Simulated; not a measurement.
**KCl (Pm-3m): scan of the energy under strain, by script**

What does a strain cost in KCl (Pm-3m)? Aim: a scan of the energy under strain, for KCl (Pm-3m), run from a script.

Program: the Python package of the program. Level of theory: DFT r2SCAN, plane waves, PAW. These are calculated values, not measurements.

### Step 1. The system

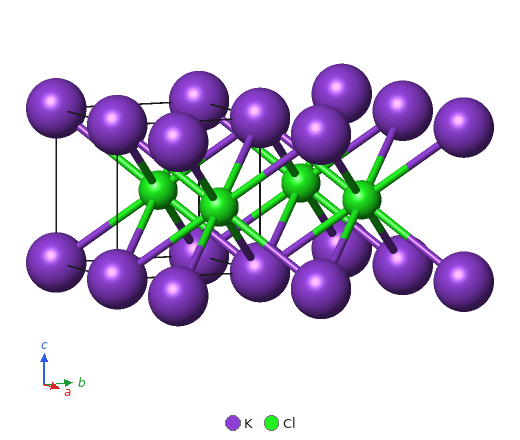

The structure that the script starts from, seen slightly off an axis (potassium purple, chlorine green). 2×2×1 cells are drawn. Atoms on cell faces are repeated.

The script holds or builds the structure itself.

### Step 2. The script

Input file strain.py:

```python
"""Energy of KCl under rhombohedral strain, ions carried with the cell."""

import warnings

import dft as az
import matplotlib.pyplot as plt
import numpy as np

vectors0 = np.array([
    [3.839196, 0.0, 0.0],
    [0.0, 3.839196, 0.0],
    [0.0, 0.0, 3.839196],
])
sites = [
    ("K", (0.0, 0.0, 0.0)),
    ("Cl", (0.5, 0.5, 0.5)),
]


def crystal_on(cell):
    crystal = az.Crystal(lattice=az.Lattice.of(cell))
    for symbol, position in sites:
        crystal = crystal.atom(symbol, position)
    return crystal

warnings.simplefilter("ignore", az.DeckWarning)

# clamped ions: the fractional positions stay as typed
values = np.linspace(-0.02, 0.02, 5)
energies = []
for d in values:
    strain = d / 2 * (np.ones((3, 3)) - np.eye(3))
    cell = vectors0 @ (np.eye(3) + strain)
    base = (
        crystal_on(cell).calculation()
        .functional("r2scan")
        .occupations("gaussian", width=0.02)
        .basis(520)
        .kpoints(5, 5, 5)  # sampling of the Brillouin zone
    )
    report = base.run(threads=1, pin="off").report
    energies.append(report["free_energy_ev"] / len(sites))
    print(f"d = {d:+.4f}  F = {energies[-1]:.5f} eV/atom")
energies = np.array(energies)

for value, e in zip(values, energies):
    print(f"strain {value:7.3f}   E - Emin = {1000 * (e - energies.min()):9.3f} meV/atom")
plt.figure(figsize=(4.5, 3))
plt.plot(values, 1000 * (energies - energies.min()), "o-")
plt.xlabel("strain")
plt.ylabel("meV/atom")
plt.tight_layout()
plt.savefig("strain.png", dpi=100)
curvature = 2 * np.polyfit(values, energies, 3)[1]
volume = abs(np.linalg.det(vectors0)) / len(sites)
print(f"d2E/dd2 over the volume: {curvature / volume * 160.21766:.1f} GPa")
```

### Step 3. The calls as engine input

The engine receives this input (first run):

```yaml
crystal:
  lattice:
    - [3.839196, -0.038391959999999996, -0.038391959999999996]
    - [-0.038391959999999996, 3.839196, -0.038391959999999996]
    - [-0.038391959999999996, -0.038391959999999996, 3.839196]
  atoms:
    - { symbol: K, position: [0.0, 0.0, 0.0] }
    - { symbol: Cl, position: [0.5, 0.5, 0.5] }
basis:
  ecutwfc: 520.0
kpoints:
  mp_grid:
    grid: [5, 5, 5]
hamiltonian:
  xc: r2scan
scf:
  occupations:
    method: gaussian
    width: 0.02
```

### Step 4. The run

The run is started by

```sh
> python strain.py
```

The program printed:

```text
d = -0.0200  F = -1315.18148 eV/atom
d = -0.0100  F = -1315.18191 eV/atom
d = +0.0000  F = -1315.18203 eV/atom
d = +0.0100  F = -1315.18193 eV/atom
d = +0.0200  F = -1315.18165 eV/atom
strain  -0.020   E - Emin =     0.553 meV/atom
strain  -0.010   E - Emin =     0.124 meV/atom
strain   0.000   E - Emin =     0.000 meV/atom
strain   0.010   E - Emin =     0.102 meV/atom
strain   0.020   E - Emin =     0.381 meV/atom
d2E/dd2 over the volume: 13.3 GPa
```

Run time: 5.7 s. Hardware: 1 thread of Intel Xeon 6975P-C (Granite Rapids), shared host; peak memory 0.48 GiB.

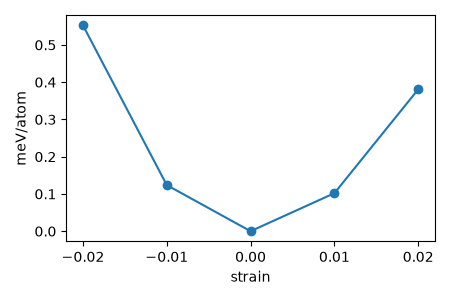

strain.png, as the script drew it.

### Step 5. What changed from run to run

The engine's inputs for some of the other runs:

Run 3, against run 1:

```diff
@@ -3,3 +3,3 @@
-    - [3.839196, -0.038391959999999996, -0.038391959999999996]
-    - [-0.038391959999999996, 3.839196, -0.038391959999999996]
-    - [-0.038391959999999996, -0.038391959999999996, 3.839196]
+    - [3.839196, 0.0, 0.0]
+    - [0.0, 3.839196, 0.0]
+    - [0.0, 0.0, 3.839196]
```

Run 4, against run 1:

```diff
@@ -3,3 +3,3 @@
-    - [3.839196, -0.038391959999999996, -0.038391959999999996]
-    - [-0.038391959999999996, 3.839196, -0.038391959999999996]
-    - [-0.038391959999999996, -0.038391959999999996, 3.839196]
+    - [3.839196, 0.019195979999999998, 0.019195979999999998]
+    - [0.019195979999999998, 3.839196, 0.019195979999999998]
+    - [0.019195979999999998, 0.019195979999999998, 3.839196]
```

Run 5, against run 1:

```diff
@@ -3,3 +3,3 @@
-    - [3.839196, -0.038391959999999996, -0.038391959999999996]
-    - [-0.038391959999999996, 3.839196, -0.038391959999999996]
-    - [-0.038391959999999996, -0.038391959999999996, 3.839196]
+    - [3.839196, 0.038391959999999996, 0.038391959999999996]
+    - [0.038391959999999996, 3.839196, 0.038391959999999996]
+    - [0.038391959999999996, 0.038391959999999996, 3.839196]
```

Lines on the test bed's own set-up are left out of the output.

### Step 6. The engine's runs

The 5 runs, in the order started:

```csv
run,strain,energy from run 3 (meV/atom),SCF cycles,CPU time (s)
1,-0.020,0.55,6,1
2,-0.010,0.12,6,0.92
3,0.000,0.00,6,0.65
4,0.010,0.10,6,0.91
5,0.020,0.38,6,0.92
```

### Step 7. Outcome

| quantity | value |
| --- | --- |
| curvature under the strain | 13.3 GPa |
| runs compared | 5 |
| range of energy | 0.55 meV/atom |
| lowest point, strain | 0.000 |

In words: Against the unstrained cell the energy per atom changes by +0.55 meV at one end of the scan and +0.38 meV at the other, and its second derivative over the volume is 13.3 GPa. Reading the output:
- The curvature belongs to this strain pattern and to the cell's stress; it equals a single elastic constant only for simple patterns.
- The structure comes from a database of computed cells and needn't be a stable or known phase.
- The ions keep their fractional positions (clamped ions).
